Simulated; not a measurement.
# Band structure of CsPbCl₃

CsPbCl₃, cubic, space group Pm3̄m (No. 221), with a = 5.605 Å. The bands below were taken from a PBEsol calculation by the program (a plane-wave cutoff of 420 eV and 6 × 6 × 6 k-points). Dots are the computed points. Zero is the top of the valence band.

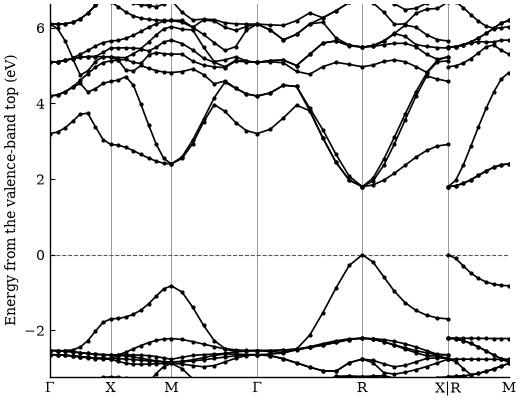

## Read from the plot

1. Where on the path does the valence band peak?
2. Where is the bottom of the conduction band?
3. Is the gap on this path direct, and how large is it?

## Answers

1. At R.
2. At R.
3. Direct, 1.80 eV.

Gaps from PBEsol tend to fall short of measured ones, often by a third or more. Spin–orbit coupling is left out; with Pb in the crystal it would split and shift some of these bands, gaps included.

Run times and hardware (PBEsol, CsPbCl3, 5 atoms, k-mesh 6×6×6, cutoff 420 eV), all on 4 threads of Arm Neoverse V2, shared host:

| run | dense mesh | wall time |
| --- | --- | --- |
| SCF | – | 2 s |
| SCF, dense-mesh levels and bands, from a saved state | 6×6×6 | 4.5 s |
